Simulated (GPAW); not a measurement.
# YSn₃: near-edge structure at the Y L₃ edge

YSn₃ (space group Pm3̄m, No. 221), with a = 4.666 Å. The absorbing Y atom has 12 Sn at 3.30 Å as nearest neighbours. The Y L₃ edge was computed with LDA in GPAW, from dipole transitions into the empty bands. One of the 8 atoms of the repeated cell carries a core hole, and the excited electron sits in the lowest empty state. The lines are broadened by a Gaussian of 1.5 eV full width that widens to 3.5 eV at 25 eV.

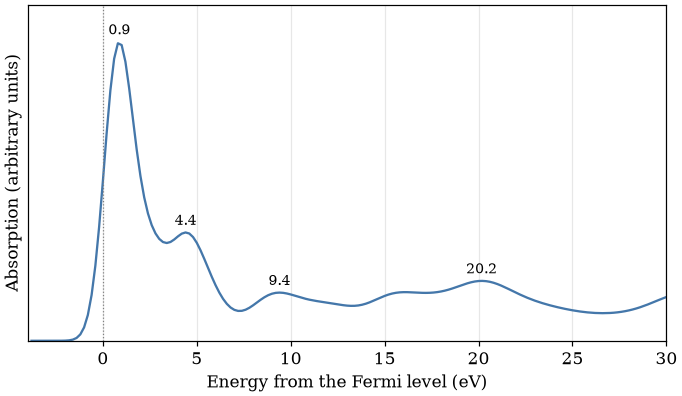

## Questions

1. At what energy does the absorption peak in the range shown?
2. Which states does this edge probe?

## Answers

1. 0.9 eV above the Fermi level.
2. From a 2p level the dipole rule allows empty d and s states of the Y atom; the d states dominate as a rule.

The L₂ edge, which follows at higher energy, isn't included. With holes 6.6 Å apart the shape may not be converged with the size of the cell.

Run times and hardware (GPAW, LDA, YSn3, k-mesh 5×5×5, cutoff 430 eV), all on 4 MPI ranks of Intel Xeon Platinum 8488C (Sapphire Rapids), shared host:

| run | atoms | spectrum's k-mesh | empty bands | core hole | wall time |
| --- | --- | --- | --- | --- | --- |
| SCF | 4 | – | – | – | 8.6 s |
| core-level spectrum | 8 | 6×6×6 | 134 | XCH | 54 s |
